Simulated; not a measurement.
**Single-point calculation of LiScP**

System: LiScP (12 atoms in the cell).
Method: DFT, PBEsol, plane waves, PAW, no spin polarisation.

The structure derives from a Materials Project entry. Figures and captions count atoms from 1; the log counts them from 0 in places.

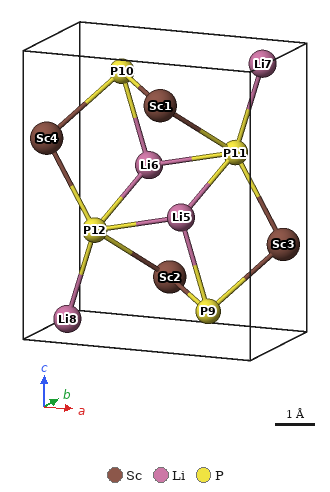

The input geometry (ball-and-stick view of the cell of the calculation, seen slightly off an axis; atoms are numbered from 1 in the order of the input). An atom can appear more than once, as a periodic image.

**The input**
```yaml
crystal:
  lattice:
    - [6.4118652872, 0.0, 0.0]
    - [0.0, 3.7308202075, 0.0]
    - [0.0, 0.0, 7.6733603767]
  atoms:
    - { symbol: Sc, position: [0.5414367348, 0.25, 0.8247255428] }
    - { symbol: Sc, position: [0.4585632652, 0.75, 0.1752744572] }
    - { symbol: Sc, position: [0.9585632652, 0.75, 0.3247255428] }
    - { symbol: Sc, position: [0.0414367348, 0.25, 0.6752744572] }
    - { symbol: Li, position: [0.6325616165, 0.25, 0.4441149734] }
    - { symbol: Li, position: [0.3674383835, 0.75, 0.5558850266] }
    - { symbol: Li, position: [0.8674383835, 0.75, 0.9441149734] }
    - { symbol: Li, position: [0.1325616165, 0.25, 0.0558850266] }
    - { symbol: P, position: [0.7526833605, 0.25, 0.1276643893] }
    - { symbol: P, position: [0.2473166395, 0.75, 0.8723356107] }
    - { symbol: P, position: [0.7473166395, 0.75, 0.6276643893] }
    - { symbol: P, position: [0.2526833605, 0.25, 0.3723356107] }
basis:
  ecutwfc: 420
  ecutrho_ratio: 12
kpoints:
  mp_grid: { grid: [6, 8, 4] }
hamiltonian:
  xc: pbesol
scf:
  occupations: { method: gaussian, width: 0.05 }
output:
  forces: true
  eigenvalues: true
  stress: true
```

Launched with:
```bash
dft run input.yaml --threads 8 --pin off --max-ram 14336MiB --backend cpu --events-out ev --progress --plain --runs-dir out
```

**Output**
```
Engine: dft, x86_64-unknown-linux-gnu
Pseudopotentials: kind: paw
Pseudopotential: Sc, paw, valence charge 11, recommended cutoff 420 eV (normal), Sc.paw
Pseudopotential: Li, paw, valence charge 3, recommended cutoff 420 eV (normal), Li.paw
Pseudopotential: P, paw, valence charge 5, recommended cutoff 420 eV (normal), P.paw
Functional definition: PBEsol
  exchange = pbesol_x
  correlation = pbesol_c
Crystal: 12 atoms, lattice volume = 183.558 Å³
Basis set: ecut = 420 eV, 3593 PW (Γ), exchange–correlation on 150×90×180 points (8 copies of the dense FFT grid, shifted against one another)
Bands: 50, of which v1, the nominal top of the filled ones, is band 38 counted from 1 (37 counted from 0)
Symmetry: 8 space group operations
Space group: Pnma (ITA 62), of the structure as read, at distance tolerance 5.7e-5 Å
k-points: 60 of 192
Non-local potential: Sc, projectors of the file, l = 0: 3, l = 1: 2, l = 2: 3, l = 3: 1
Non-local potential: Li, projectors of the file, l = 0: 3, l = 1: 2, l = 2: 1
Non-local potential: P, projectors of the file, l = 0: 2, l = 1: 2, l = 2: 2
PAW form: soft (Blöchl's): semilocal exchange-correlation on the pseudo side does not see the compensation charge
PAW frozen core: Sc, regenerated for the run's functional, and the local potential with it (the file was generated under x = pbe(κ = 0.804, μ = 0.2195149727645171), c = pbe(β = 0.06672455060314922))
PAW frozen core: P, regenerated for the run's functional, and the local potential with it (the file was generated under x = pbe(κ = 0.804, μ = 0.2195149727645171), c = pbe(β = 0.06672455060314922))
PAW one-centre angular grid: Sc, 590 points (default); XC on 64 Gauss nodes
PAW one-centre angular grid: Li, 110 points (default); XC on 64 Gauss nodes
PAW one-centre angular grid: P, 110 points (default); XC on 64 Gauss nodes
Initial density: superposition of atomic densities (neutral atoms: chi_scale 0, normalization atom), corrected by the library's trained network
Initial wavefunctions: pseudopotential atomic-orbital guess
Functional: x = pbesol(κ = 0.804, μ = 0.12345679012345678), c = pbesol(β = 0.046)
SCF iter   1: F=—  HF=-12230.379039 eV  |F-HF|=—  |Δ(HF+E_count)|=         —  Δρ=4.00e-3  dr2=2.83e-2  ethr=1.77e-3  ⟨swp⟩=7.7  Hψ=14042  notcnv=0  defer=30
preconditioner: auto → Kerker (q_TF=auto, 2.355 Å⁻¹)  [metal: Δε(μ)=0.029 eV  Ē_g=6.238 eV  σ=0.050 eV  W_gap=0.31  n_scr=42 (ndim 8)  ℏωp=16.4 eV  f_vac=0.000  D(μ)=7.56/eV (n_scr^D=72)]
SCF iter   2: F=—  HF=-12230.368881 eV  |F-HF|=—  |Δ(HF+E_count)|=   1.02e-2  Δρ=2.31e-3  dr2=1.26e-2  ethr=3.72e-5  ⟨swp⟩=2.5  Hψ=5180  notcnv=0  defer=349
SCF iter   3: F=—  HF=-12230.365247 eV  |F-HF|=—  |Δ(HF+E_count)|=   3.63e-3  Δρ=3.63e-4  dr2=2.25e-4  ethr=1.66e-5  ⟨swp⟩=2.0  Hψ=3905  notcnv=0  defer=349
SCF iter   4: F=—  HF=-12230.365216 eV  |F-HF|=—  |Δ(HF+E_count)|=   3.02e-5  Δρ=1.25e-4  dr2=4.47e-5  ethr=2.97e-7  ⟨swp⟩=2.8  Hψ=4488  notcnv=0  defer=349
SCF iter   5: F=—  HF=-12230.365210 eV  |F-HF|=—  |Δ(HF+E_count)|=   5.99e-6  Δρ=2.96e-5  dr2=2.78e-6  ethr=5.88e-8  ⟨swp⟩=2.0  Hψ=3414  notcnv=0  defer=349
SCF iter   6: F=—  HF=-12230.365210 eV  |F-HF|=—  |Δ(HF+E_count)|=   4.94e-7  Δρ=8.59e-6  dr2=2.09e-7  ethr=3.66e-9  ⟨swp⟩=2.5  Hψ=4316  notcnv=0  defer=349
SCF iter   7: F=-12230.365210 eV  HF=-12230.365210 eV  |F-HF|=3.24e-9  |Δ(HF+E_count)|=   4.82e-8  Δρ=2.00e-6  dr2=7.46e-9  ethr=1.32e-10  ⟨swp⟩=12.1  Hψ=12961  notcnv=0
SCF 1 converged in 7 iterations: F = -12230.365210 eV  dr2 = 7.46e-9
  greatest PAW one-centre occupation: 1.000 electrons in one spin orbital (limit 2), on the Li atom at site 7 (counted from 0), in its partial waves of l = 0
SCF converged after 7 iterations
Free energy (F): -12230.365210 eV
Harris-Foulkes:  -12230.365210 eV  (|F-HF|=3.24e-9)
Internal energy: -12230.355402 eV  (E = F + TS)
E sigma→0 (E₀):  -12230.360306 eV
Entropy (-TS):   -0.009808 eV (-0.817 meV/atom)
Fermi energy:    9.508596 eV
--- Per-component energies (eV) ---
  E_band       = -871.691681
  E_kinetic    = 1430.353065
  E_local      = -4024.096868  (includes V_loc(G=0)·N_el)
  E_nonlocal   = 339.008822
  E_hartree    = 1375.737586
  E_xc         = -710.628490
  E_vxc        = -826.396419  (∫ρ·V_xc dr)
  E_paw        = -6023.784175  (= ΣΔE_a)
  E_vpaw       = -542.034449  (= ΣTr[D̂ρ^β])
  E_aug_tail   = 0.000001  (compensation charges beyond the density's cutoff)
  E_ewald      = -4617.645827
  E_core_change = 0.700484  (= ΣΔE_core)
  E_smearing   = -0.009808  (= −TS)
  E_closure    = 0.000000  (closes the sum)
  Σ components = -12230.365210   (vs F -12230.365210, Δ=0.00e0)
--- Forces (eV/Å), atoms counted from 1 ---
  atom   1  Sc    -0.00153823     0.00000000    -0.00199042
  atom   2  Sc     0.00153823     0.00000000     0.00199042
  atom   3  Sc     0.00153823     0.00000000    -0.00199042
  atom   4  Sc    -0.00153823    -0.00000000     0.00199042
  atom   5  Li     0.00223913     0.00000000     0.00038097
  atom   6  Li    -0.00223913     0.00000000    -0.00038097
  atom   7  Li    -0.00223913     0.00000000     0.00038097
  atom   8  Li     0.00223913     0.00000000    -0.00038097
  atom   9  P     -0.00163233     0.00000000    -0.00458307
  atom  10  P      0.00163233     0.00000000     0.00458307
  atom  11  P      0.00163233    -0.00000000    -0.00458307
  atom  12  P     -0.00163233     0.00000000     0.00458307
  max |Σ_I F_I| component: 3.36e-18 eV/Å
--- Stress (GPa, compression-positive) ---
       -0.006895       0.000000       0.000000
        0.000000      -0.004779       0.000000
        0.000000       0.000000      -0.020382
  P = ⅓ Tr σ = -0.0107 GPa (-0.107 kbar)
--- Band table (eV; the first three rows and the last of 60) ---
  k-point 0: bands = ["-39.7853", "-39.7719", "-39.7672", "-39.7541", "-35.6737", "-35.6735", "-35.6423", "-35.6422", "-18.6342", "-18.6304", "-18.6118", "-18.5795", "-18.5383", "-18.5273", "-18.5186", "-18.4961", "-18.4893", "-18.4707", "-18.4394", "-18.4366", "-1.9816", "-1.2386", "-0.7581", "-0.6765", "4.0310", "4.7841", "5.4036", "5.4753", "6.2524", "6.7797", "7.0993", "7.1019", "7.2182", "7.6893", "7.8549", "8.2497", "8.8387", "9.3510", "9.4144", "10.1894", "10.2838", "10.2925", "10.3087", "10.9921", "11.3247", "11.5236", "11.5774", "11.9387", "11.9556", "12.2828"]
  k-point 1: bands = ["-39.7841", "-39.7759", "-39.7632", "-39.7552", "-35.6736", "-35.6735", "-35.6423", "-35.6422", "-18.6337", "-18.6312", "-18.6079", "-18.5860", "-18.5361", "-18.5227", "-18.5206", "-18.4994", "-18.4854", "-18.4727", "-18.4392", "-18.4372", "-1.8977", "-1.3916", "-0.7142", "-0.6741", "4.1793", "5.0331", "5.1210", "5.5595", "6.1496", "6.7863", "6.9357", "7.1173", "7.1186", "7.6909", "7.7251", "8.1046", "8.9159", "9.2816", "9.6288", "10.3191", "10.3467", "10.3664", "10.6046", "11.1070", "11.2346", "11.3981", "11.5795", "11.9692", "12.0060", "12.3005"]
  k-point 2: bands = ["-39.7807", "-39.7807", "-39.7585", "-39.7585", "-35.6736", "-35.6736", "-35.6422", "-35.6422", "-18.6326", "-18.6326", "-18.5980", "-18.5980", "-18.5302", "-18.5302", "-18.5087", "-18.5087", "-18.4783", "-18.4783", "-18.4384", "-18.4384", "-1.6723", "-1.6723", "-0.6779", "-0.6779", "4.5816", "4.5816", "5.6171", "5.6171", "6.0533", "6.0533", "7.1361", "7.1361", "7.3171", "7.3171", "7.8646", "7.8646", "9.1079", "9.1079", "10.1865", "10.1865", "10.4117", "10.4117", "10.9677", "10.9677", "11.3435", "11.3435", "11.4885", "11.4885", "12.3937", "12.3937"]
  k-point 59: bands = ["-39.7654", "-39.7654", "-39.7654", "-39.7654", "-35.6571", "-35.6571", "-35.6571", "-35.6571", "-18.6258", "-18.6258", "-18.6258", "-18.6258", "-18.5385", "-18.5385", "-18.5385", "-18.5385", "-18.4835", "-18.4835", "-18.4835", "-18.4835", "-0.6613", "-0.6613", "-0.6613", "-0.6613", "4.7435", "4.7435", "4.7435", "4.7435", "6.1415", "6.1415", "6.1415", "6.1415", "6.7684", "6.7684", "6.7684", "6.7684", "9.2586", "9.2586", "9.2586", "9.2586", "10.5840", "10.5840", "10.5840", "10.5840", "12.1222", "12.1222", "12.1222", "12.1222", "12.4064", "12.4064"]
```

**Summary**

```csv
quantity,value
outcome,converged
space group (tolerance 0.01 Å),Pnma (62)
electrons treated,76
free energy,−12230.3652 eV
Fermi energy,9.509 eV
gap on the k-point mesh,none (metallic)
pressure,−0.01 GPa
largest force (length of the vector),0.005 eV/Å
hardware,"8 threads of Intel Xeon @ 2.50GHz (Skylake/Cascade Lake), 32 GiB of memory available, shared host"
wall time,9.5 s (CPU time 69 s)
peak memory,1.3 GiB
```

**Notes**

Settings chosen away from the usual ones: basis.ecutrho_ratio set to 12.
